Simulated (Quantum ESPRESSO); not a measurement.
# SiC (Moissanite 3C): potentials for phonons, part 2 of 3

Wanted: the same phonon run on SiC (Moissanite 3C) at several levels.

Quantum ESPRESSO 7.5; DFT LDA, scalar-relativistic, plane waves, PseudoDojo norm-conserving pseudopotentials.

So far. Step 2 (A first look): A gap of 1.3 eV opens on this mesh, so the crystal is taken as an insulator; the start stands at -5.0 GPa. Step 4 (Self-consistent run for the response): The cell stands at -0.069 GPa, close enough for phonons. The relaxed cell has a = 4.326 Å (conventional setting).

## (5) Zone-centre response

At q = 0 one unit cell holds all displacements; symmetry groups them into irreducible representations that are solved one by one. The response to a field gives ε∞ and the Born charges, which polar modes need.

Contents of ph.in:

```
phonons
&inputph
   prefix = 'x'
   outdir = './tmp'
   fildyn = 'g.dyn'
   tr2_ph = 1.0d-18
   epsil = .true.
/
0.000000000000 0.000000000000 0.000000000000
```

Command:

```sh
> OMP_NUM_THREADS=1 mpirun -n 4 ph.x -nk 4 -in ph.in > ph.out
```

The program printed:

```text
[banners, grids, parts of the stress and lines that vanish by symmetry left out]
[banner, memory and clock lines left out]
Program PHONON v.7.5

     ./tmp/x.save/

     IMPORTANT: XC functional enforced from input :
     Exchange-correlation= PW
                           (   1   4   0   0   0   0   0)
     Any further DFT definition will be discarded
     Please, verify this is what you really want

     G-vector sticks info

     Reading collected, re-writing distributed wavefunctions in ./tmp/

     Number and degeneracy of irreps per q-point
       N         xq(1)         xq(2)         xq(3)   N irreps
       1   0.000000000   0.000000000   0.000000000       2
        3   3

     Calculation of q =    0.0000000   0.0000000   0.0000000

     phonons

     bravais-lattice index     =            0
     lattice parameter (alat)  =       5.7800  a.u.
     unit-cell volume          =     136.5437 (a.u.)^3
     number of atoms/cell      =            2
     number of atomic types    =            2
     kinetic-energy cut-off    =      82.0000  Ry
     charge density cut-off    =     328.0000  Ry
     convergence threshold     =      1.0E-18
     beta                      =       0.7000
     number of iterations used =            4
     Exchange-correlation= PW
                           (   1   4   0   0   0   0   0)

     celldm(1)=    5.78001  celldm(2)=    0.00000  celldm(3)=    0.00000
     celldm(4)=    0.00000  celldm(5)=    0.00000  celldm(6)=    0.00000

     crystal axes: (cart. coord. in units of alat)
               a(1) = (  0.0000  0.7071  0.7071 )
               a(2) = (  0.7071  0.0000  0.7071 )
               a(3) = (  0.7071  0.7071  0.0000 )

     reciprocal axes: (cart. coord. in units 2 pi/alat)
               b(1) = ( -0.7071  0.7071  0.7071 )
               b(2) = (  0.7071 -0.7071  0.7071 )
               b(3) = (  0.7071  0.7071 -0.7071 )

     Atoms inside the unit cell:

     Cartesian axes

     site n.  atom      mass           positions (alat units)
        1  Si     28.0850   tau(    1) = (    0.00000    0.00000    0.00000  )
        2  C      12.0110   tau(    2) = (    0.35355    0.35355    0.35355  )

     Computing dynamical matrix for
                    q = (   0.0000000   0.0000000   0.0000000 )

     25 Sym.Ops. (with q -> -q+G )

     G cutoff =  277.5696  (  13731 G-vectors)     FFT grid: ( 36, 36, 36)
     number of k points=    47
                       cart. coord. in units 2pi/alat
        k(    1) = (   0.0000000   0.0000000   0.0000000), wk =   0.0020000
        k(    2) = (   0.0707107   0.0707107  -0.0707107), wk =   0.0160000
        k(    3) = (   0.1414214   0.1414214  -0.1414214), wk =   0.0160000
        [... further k-points left out ...]

     PseudoPot. # 1 for Si read from file:
     ./pseudo/Si.upf
     Pseudo is Norm-conserving + core correction, Zval =  4.0
     Using radial grid of 1510 points,  6 beta functions with:
                l(1) =   0
                l(2) =   0
                l(3) =   1
                l(4) =   1
                l(5) =   2
                l(6) =   2

     PseudoPot. # 2 for C  read from file:
     ./pseudo/C.upf
     Pseudo is Norm-conserving + core correction, Zval =  4.0
     Using radial grid of 1234 points,  4 beta functions with:
                l(1) =   0
                l(2) =   0
                l(3) =   1
                l(4) =   1

     Mode symmetry, T_d (-43m)  point group:

     Electric field:
     Dielectric constant
     Born effective charges as d Force / d E

     Atomic displacements:
     There are    2 irreducible representations

     Representation     1      3 modes -  To be done

     Representation     2      3 modes -  To be done

     Alpha used in Ewald sum =   2.8000

     Electric Fields Calculation

      iter #   1   av.it.:   6.8
      thresh= 1.000E-02 alpha_mix =  0.700 |ddv_scf|^2 =  7.694E-08

      iter #   2   av.it.:  11.5
      thresh= 2.774E-05 alpha_mix =  0.700 |ddv_scf|^2 =  7.611E-10

      iter #   3   av.it.:  11.7
      thresh= 2.759E-06 alpha_mix =  0.700 |ddv_scf|^2 =  4.053E-11

      iter #   4   av.it.:  11.9
      thresh= 6.366E-07 alpha_mix =  0.700 |ddv_scf|^2 =  2.784E-13

      iter #   5   av.it.:  11.2
      thresh= 5.276E-08 alpha_mix =  0.700 |ddv_scf|^2 =  3.811E-15

      iter #   6   av.it.:  11.0
      thresh= 6.174E-09 alpha_mix =  0.700 |ddv_scf|^2 =  5.975E-17

      iter #   7   av.it.:  11.6
      thresh= 7.730E-10 alpha_mix =  0.700 |ddv_scf|^2 =  1.761E-20

     End of electric fields calculation

          Dielectric constant in cartesian axis

          (       6.907789684      -0.000000000      -0.000000000 )
          (      -0.000000000       6.907789684      -0.000000000 )
          (      -0.000000000      -0.000000000       6.907789684 )

          Effective charges (d Force / dE) in cartesian axis without acoustic sum rule applied (asr)

           atom    1  Si    Mean Z*:        2.72025
      Ex  (        2.72025        0.00000        0.00000 )
      Ey  (        0.00000        2.72025        0.00000 )
      Ez  (        0.00000        0.00000        2.72025 )
           atom    2  C     Mean Z*:       -2.72762
      Ex  (       -2.72762       -0.00000       -0.00000 )
      Ey  (       -0.00000       -2.72762       -0.00000 )
      Ez  (       -0.00000       -0.00000       -2.72762 )

          Effective charges Sum: Mean:       -0.00737
             -0.00737       -0.00000       -0.00000
              0.00000       -0.00737       -0.00000
             -0.00000       -0.00000       -0.00737

          Effective charges (d Force / dE) in cartesian axis with asr applied:
           atom    1  Si    Mean Z*:        2.72393
      E*x (        2.72393        0.00000        0.00000 )
      E*y (        0.00000        2.72393        0.00000 )
      E*z (        0.00000        0.00000        2.72393 )
           atom    2  C     Mean Z*:       -2.72393
      E*x (       -2.72393       -0.00000       -0.00000 )
      E*y (       -0.00000       -2.72393       -0.00000 )
      E*z (       -0.00000       -0.00000       -2.72393 )

     Representation #   1 modes #   1   2   3

     Self-consistent Calculation

      iter #   1   av.it.:   7.4
      thresh= 1.000E-02 alpha_mix =  0.700 |ddv_scf|^2 =  2.144E-07

      iter #   2   av.it.:  11.9
      thresh= 4.630E-05 alpha_mix =  0.700 |ddv_scf|^2 =  2.193E-09

      iter #   3   av.it.:  12.0
      thresh= 4.683E-06 alpha_mix =  0.700 |ddv_scf|^2 =  4.774E-11

      iter #   4   av.it.:  12.0
      thresh= 6.910E-07 alpha_mix =  0.700 |ddv_scf|^2 =  2.490E-13

      iter #   5   av.it.:  11.7
      thresh= 4.990E-08 alpha_mix =  0.700 |ddv_scf|^2 =  4.958E-15

      iter #   6   av.it.:  11.8
      thresh= 7.041E-09 alpha_mix =  0.700 |ddv_scf|^2 =  2.639E-17

      iter #   7   av.it.:  11.7
      thresh= 5.138E-10 alpha_mix =  0.700 |ddv_scf|^2 =  2.020E-19

     End of self-consistent calculation

     Convergence has been achieved

     Representation #   2 modes #   4   5   6

     Self-consistent Calculation

      iter #   1   av.it.:   5.9
      thresh= 1.000E-02 alpha_mix =  0.700 |ddv_scf|^2 =  6.229E-09

      iter #   2   av.it.:  11.8
      thresh= 7.893E-06 alpha_mix =  0.700 |ddv_scf|^2 =  2.875E-10

      iter #   3   av.it.:  11.7
      thresh= 1.696E-06 alpha_mix =  0.700 |ddv_scf|^2 =  1.032E-11

      iter #   4   av.it.:  11.9
      thresh= 3.212E-07 alpha_mix =  0.700 |ddv_scf|^2 =  6.702E-14

      iter #   5   av.it.:  11.9
      thresh= 2.589E-08 alpha_mix =  0.700 |ddv_scf|^2 =  1.743E-15

      iter #   6   av.it.:  12.1
      thresh= 4.175E-09 alpha_mix =  0.700 |ddv_scf|^2 =  5.136E-18

      iter #   7   av.it.:  11.7
      thresh= 2.266E-10 alpha_mix =  0.700 |ddv_scf|^2 =  1.604E-19

     End of self-consistent calculation

     Convergence has been achieved

     Number of q in the star =    1
     List of q in the star:
          1   0.000000000   0.000000000   0.000000000

          Dielectric constant in cartesian axis

          (       6.907789684      -0.000000000      -0.000000000 )
          (      -0.000000000       6.907789684      -0.000000000 )
          (      -0.000000000      -0.000000000       6.907789684 )

          Effective charges (d Force / dE) in cartesian axis without acoustic sum rule applied (asr)

           atom    1  Si    Mean Z*:        2.72025
      Ex  (        2.72025        0.00000        0.00000 )
      Ey  (        0.00000        2.72025        0.00000 )
      Ez  (        0.00000        0.00000        2.72025 )
           atom    2  C     Mean Z*:       -2.72762
      Ex  (       -2.72762       -0.00000       -0.00000 )
      Ey  (       -0.00000       -2.72762       -0.00000 )
      Ez  (       -0.00000       -0.00000       -2.72762 )

          Effective charges Sum: Mean:       -0.00737
             -0.00737       -0.00000       -0.00000
              0.00000       -0.00737       -0.00000
             -0.00000       -0.00000       -0.00737

          Effective charges (d Force / dE) in cartesian axis with asr applied:
           atom    1  Si    Mean Z*:        2.72393
      E*x (        2.72393        0.00000        0.00000 )
      E*y (        0.00000        2.72393        0.00000 )
      E*z (        0.00000        0.00000        2.72393 )
           atom    2  C     Mean Z*:       -2.72393
      E*x (       -2.72393       -0.00000       -0.00000 )
      E*y (       -0.00000       -2.72393       -0.00000 )
      E*z (       -0.00000       -0.00000       -2.72393 )

     Diagonalizing the dynamical matrix

     q = (    0.000000000   0.000000000   0.000000000 )

 **************************************************************************
     freq (    1) =       0.021507 [THz] =       0.717409 [cm-1]
     freq (    2) =       0.021507 [THz] =       0.717409 [cm-1]
     freq (    3) =       0.021507 [THz] =       0.717409 [cm-1]
     freq (    4) =      23.927063 [THz] =     798.120920 [cm-1]
     freq (    5) =      23.927063 [THz] =     798.120920 [cm-1]
     freq (    6) =      23.927063 [THz] =     798.120920 [cm-1]
 **************************************************************************

     Mode symmetry, T_d (-43m)  point group:

     freq (   1-   3) =          0.7  [cm-1]   --> T_2  G_15 P_4   I+R
     freq (   4-   6) =        798.1  [cm-1]   --> T_2  G_15 P_4   I+R
```

Wall time 41 s (4 MPI ranks of Arm Neoverse V1, shared host).

Read from the output:

```
miss of the charge sum rule                                       : 0.007370 e
largest acoustic frequency at the zone centre before the sum rule : 0.72 cm⁻¹
highest optical zone-centre mode (no LO-TO term)                  : 798.1 cm⁻¹
lowest optical zone-centre mode                                   : 798.1 cm⁻¹
mean high-frequency dielectric constant                           : 6.908
largest Born charge in size (third of the trace)                  : 2.728 e
```

Born charge (rows field, columns displacement), before the sum rule (e), principal values of the symmetric part by kind of site:

```
atom  atoms with these values    low  middle   high   mean
 Si1                        1   2.72    2.72   2.72   2.72
  C2                        1  -2.73   -2.73  -2.73  -2.73
```

In full for Si1:

```
2.72 0.00 0.00
0.00 2.72 0.00
0.00 0.00 2.72
```

High-frequency dielectric tensor:

```
6.91 0.00 0.00
0.00 6.91 0.00
0.00 0.00 6.91
```

The acoustic modes at Γ come out as far as 0.7 cm⁻¹ from zero, where they should vanish, a small numerical error; the Born charges miss their sum rule by 0.0074 e, which is good.

## (6) Zone-centre analysis

A rigid shift of the crystal must cost nothing, but grids and finite bases break this; the acoustic sum rule is imposed before the matrix is diagonalised again. With Born charges the intensities follow, and the static dielectric tensor.

Contents of dynmat.in:

```
&input
   fildyn = 'g.dyn'
   asr = 'simple'
   fileig = 'dynmat.eig'
   lperm = .true.
/
```

Command:

```sh
> dynmat.x -in dynmat.in > dynmat.out
```

The program printed:

```text
[banner, memory and clock lines left out]
Program DYNMAT v.7.5

     Reading Dynamical Matrix from file g.dyn
     ...Force constants read
     ...epsilon and Z* read
     A direction for q was not specified:TO-LO splitting will be absent

     Polarizability (A^3 units)
     multiply by 0.336784 for Clausius-Mossotti correction
         9.512402   -0.000000   -0.000000
        -0.000000    9.512402   -0.000000
        -0.000000   -0.000000    9.512402

     IR activities are in (D/A)^2/amu units

# mode   [cm-1]    [THz]      IR
    1      0.00    0.0000    0.0000
    2      0.00    0.0000    0.0000
    3      0.00    0.0000    0.0000
    4    798.12   23.9270   20.3474
    5    798.12   23.9270   20.3474
    6    798.12   23.9270   20.3474

Electronic dielectric permittivity tensor (relative, adimensional)
         6.907790   -0.000000   -0.000000
        -0.000000    6.907790   -0.000000
        -0.000000   -0.000000    6.907790

 ... with zone-center polar mode contributions
        10.274851    0.000000   -0.000000
         0.000000   10.274851    0.000000
        -0.000000    0.000000   10.274851
```

Elapsed: 0.45 s, on 1 thread.

Read from the output:

```yaml
mean_static_dielectric_constant: 10.27
```

Unit eigenvectors of the mass-weighted matrix after the sum rule; no LO-TO term. The modes at Γ (shares of kinetic energy by element, %):

```
mode  frequency (cm⁻¹)  symmetry  Si %  C %
   1               0.0  acoustic    70   30
   2               0.0  acoustic    70   30
   3               0.0  acoustic    70   30
   4             798.1        T2    30   70
   5             798.1        T2    30   70
   6             798.1        T2    30   70
```

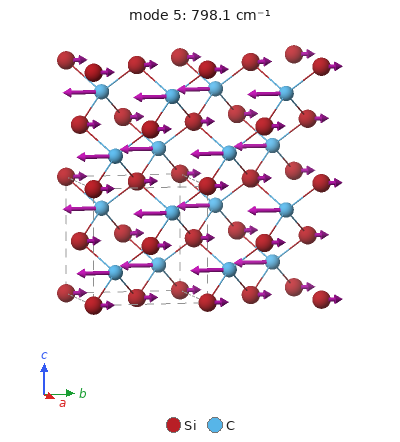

Displacement patterns of mode 5 at Γ; arrows are exaggerated. Bonds to atoms that aren't drawn are left out. 1×2×2 conventional cells are drawn. Some periodic images of atoms are drawn too.

Degenerate modes summed, no LO-TO term. Lines of the infrared spectrum (strongest = 100):

```
position (cm⁻¹)  lines merged  label  IR intensity, relative
            798             3     T2                     100
```

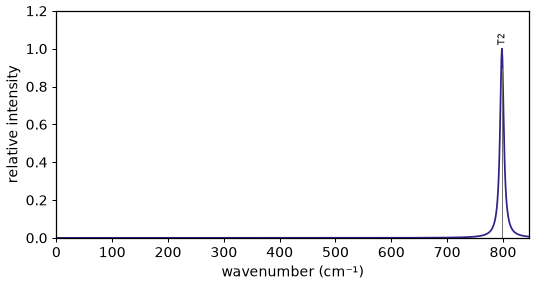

The infrared spectrum, broadened with Lorentzians of width 8 cm⁻¹; bars mark the lines.

Static dielectric tensor (ions relaxed, fixed cell):

```
10.27  0.00  0.00
 0.00 10.27  0.00
 0.00  0.00 10.27
```

The rule moves no optical mode by more than 0.1 cm⁻¹.

## (7) Modes along a direction of q (1 0 0)

A longitudinal polar mode sets up a macroscopic field that stiffens it; the term hangs on the direction from which q goes to zero.

Contents of dynmat.in:

```
&input
   fildyn = 'g.dyn'
   asr = 'simple'
   fileig = 'dynmat.eig'
   q(1) = 1.0
   q(2) = 0.0
   q(3) = 0.0
/
```

Command:

```sh
> dynmat.x -in dynmat.in > dynmat.out
```

The program printed:

```text
[banner, memory and clock lines left out]
Program DYNMAT v.7.5

     Reading Dynamical Matrix from file g.dyn
     ...Force constants read
     ...epsilon and Z* read

     Polarizability (A^3 units)
     multiply by 0.336784 for Clausius-Mossotti correction
         9.512402   -0.000000   -0.000000
        -0.000000    9.512402   -0.000000
        -0.000000   -0.000000    9.512402

     IR activities are in (D/A)^2/amu units

# mode   [cm-1]    [THz]      IR
    1     -0.00   -0.0000    0.0000
    2     -0.00   -0.0000    0.0000
    3      0.00    0.0000    0.0000
    4    798.12   23.9270   20.3474
    5    798.12   23.9270   20.3474
    6    973.39   29.1815   20.3474
```

Wall time 0.45 s (1 thread).

This step gave:

| Item | Value |
| --- | --- |
| highest mode moved by the LO-TO term | 973.4 cm⁻¹ |

Zone-centre frequencies as printed; negative means imaginary. Modes:

```
mode  frequency (cm⁻¹)
   1                 0
   2                 0
   3                 0
   4             798.1
   5             798.1
   6             973.4
```

The field moves one mode, from 798 to 973 cm⁻¹; the others stay.

## (8) Relaxing the cell and atoms, LDA, GBRV ultrasoft

Each level has its own equilibrium cell, and frequencies belong to that cell.

The potential files change with the level, under the same file names as before.

This step: DFT LDA, scalar-relativistic, plane waves, GBRV ultrasoft pseudopotentials (Quantum ESPRESSO 7.5).

Contents of relax.in:

```
&control
   calculation = 'vc-relax'
   prefix = 'x'
   outdir = './tmp'
   pseudo_dir = './pseudo'
   tprnfor = .true.
   tstress = .true.
   forc_conv_thr = 2.0d-05
   etot_conv_thr = 1.0d-07
   nstep = 40
/
&system
   ibrav = 0
   nat = 2
   ntyp = 2
   ecutwfc = 54
   ecutrho = 324.0
   occupations = 'fixed'
   nbnd = 6
/
&electrons
   conv_thr = 1.0d-11
   mixing_beta = 0.7
   electron_maxstep = 100
/
&ions
/
&cell
   press_conv_thr = 0.2
/
ATOMIC_SPECIES
 Si     28.0850  Si.upf
 C      12.0110  C.upf
CELL_PARAMETERS angstrom
     0.000000000    2.162793319    2.162793319
     2.162793319    0.000000000    2.162793319
     2.162793319    2.162793319    0.000000000
ATOMIC_POSITIONS crystal
 Si     0.000000000   0.000000000   0.000000000
 C      0.250000000   0.250000000   0.250000000
K_POINTS automatic
 10 10 10 0 0 0
```

Command:

```sh
> OMP_NUM_THREADS=1 mpirun -n 4 pw.x -nk 4 -in relax.in > relax.out
```

The program printed:

```text
[banners, grids, parts of the stress and lines that vanish by symmetry left out]
[banner, memory and clock lines left out]
Program PWSCF v.7.5

[...]
kinetic-energy cutoff     =      54.0000  Ry
     charge density cutoff     =     324.0000  Ry
     scf convergence threshold =      1.0E-11
[...]
energy convergence thresh.=      1.0E-07
     force convergence thresh. =      2.0E-05
     press convergence thresh. =      2.0E-01
     Exchange-correlation= SLA  PZ   NOGX NOGC
                           (   1   1   0   0   0   0   0)
[...]
24 Sym. Ops. (no inversion) found
[...]
number of k points=    47
[...]
End of self-consistent calculation
[...]
highest occupied, lowest unoccupied level (ev):     9.5001   10.7995
!    total energy              =     -21.20061514 Ry
[...]
convergence has been achieved in  11 iterations
[...]
charge density cutoff     =     324.0000  Ry
     scf convergence threshold =      1.0E-13
[...]
press convergence thresh. =      2.0E-01
     Exchange-correlation= SLA  PZ   NOGX NOGC
                           (   1   1   0   0   0   0   0)
[...]
24 Sym. Ops. (no inversion) found
[...]
number of k points=    47
[...]
c_bands:  1 eigenvalues not converged
[...]
End of self-consistent calculation
[...]
highest occupied, lowest unoccupied level (ev):     9.4714   10.7728
!    total energy              =     -21.20062069 Ry
[...]
convergence has been achieved in  13 iterations
[...]
atom    1 type  1   force =     0.00000000    0.00000000    0.00000000
     atom    2 type  2   force =    -0.00000000    0.00000000    0.00000000
     Total force =     0.000000     Total SCF correction =     0.000000
[...]
total   stress  (Ry/bohr**3)                   (kbar)     P=        0.00
[...]
XML data file, charge density, pseudopotentials, collected wavefunctions
```

Elapsed: 8.5 s, on 4 MPI ranks.

Little changed from the start: no atom moved by 0.005 Å and no cell edge by 0.1 %.

This step gave:

```yaml
volume_per_atom: 10.14 Å³
pressure: 0 GPa
gap_on_the_k_mesh: 1.301 eV
```

The volume changes by +0.2 % from the cell with which this run began.

## (9) Self-consistent run for the response, LDA, GBRV ultrasoft

Contents of scf.in:

```
&control
   calculation = 'scf'
   prefix = 'x'
   outdir = './tmp'
   pseudo_dir = './pseudo'
   tprnfor = .true.
   tstress = .true.
/
&system
   ibrav = 0
   nat = 2
   ntyp = 2
   ecutwfc = 45.0
   ecutrho = 270.0
   occupations = 'fixed'
   nbnd = 6
/
&electrons
   conv_thr = 1.0d-12
   mixing_beta = 0.7
   electron_maxstep = 100
/
ATOMIC_SPECIES
 Si     28.0850  Si.upf
 C      12.0110  C.upf
CELL_PARAMETERS angstrom
     0.000000000    2.164425030    2.164425030
     2.164425030    0.000000000    2.164425030
     2.164425030    2.164425030    0.000000000
ATOMIC_POSITIONS crystal
 Si     0.000000000   0.000000000   0.000000000
 C      0.250000000   0.250000000   0.250000000
K_POINTS automatic
 10 10 10 0 0 0
```

Command:

```sh
> OMP_NUM_THREADS=1 mpirun -n 4 pw.x -nk 4 -in scf.in > scf.out
```

The program printed:

```text
[banners, grids, parts of the stress and lines that vanish by symmetry left out]
[banner, memory and clock lines left out]
Program PWSCF v.7.5

[...]
kinetic-energy cutoff     =      45.0000  Ry
     charge density cutoff     =     270.0000  Ry
     scf convergence threshold =      1.0E-12
[...]
Exchange-correlation= SLA  PZ   NOGX NOGC
                           (   1   1   0   0   0   0   0)
[...]
24 Sym. Ops. (no inversion) found
[...]
number of k points=    47
[...]
End of self-consistent calculation
[...]
highest occupied, lowest unoccupied level (ev):     9.4714   10.7728
!    total energy              =     -21.20049944 Ry
[...]
convergence has been achieved in  13 iterations
[...]
atom    1 type  1   force =     0.00000000    0.00000000    0.00000000
     atom    2 type  2   force =     0.00000000    0.00000000    0.00000000
     Total force =     0.000000     Total SCF correction =     0.000000
[...]
total   stress  (Ry/bohr**3)                   (kbar)     P=       -1.05
[...]
XML data file, charge density, pseudopotentials, collected wavefunctions
```

Wall time 2.3 s (4 MPI ranks).

Read from the output:

| Property | Result |
| --- | --- |
| pressure | -0.1050 GPa |

(Continued in part 3 of 3.)

[Host names and launcher messages were left out of these logs when they were recorded.]

[Logs are printed without paths, hosts, clocks, repeated set-up lines and the standing remarks that a program may print on its own settings, such as how far it seeks lower states.]

[Hosts, paths, dates, database ids (printed as entryN), source tags and the programs' standing remarks are cut or masked in the printed files.]
